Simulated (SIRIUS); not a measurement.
Be

```
Be
1.0
     2.28530    0.00000    0.00000
    -1.14265    1.97913    0.00000
     0.00000    0.00000    3.58420
Be
2
Direct
  0.66667 0.33333 0.75000
  0.33333 0.66667 0.25000
```

Space group P6₃/mmc; spin-polarised.

The calculation used SIRIUS, Kohn-Sham DFT of a periodic cell, LDA-PZ, all-electron FP-LAPW.

### What will maps of the electron density show?

Be–Be (2.29 Å): ρ at the midpoint is about 0.26 e/Å³.

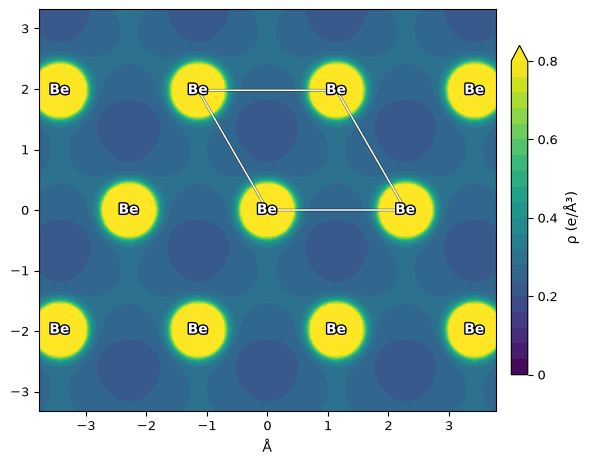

Computed electron density on the (001) plane of the conventional cell. 

The calculation treats all electrons.

Timing: the LDA-PZ single point behind this (2 atoms in its input) took 22 s on one thread of AMD EPYC 7B13 (Zen 3). The host was shared with other jobs, which can slow a run.
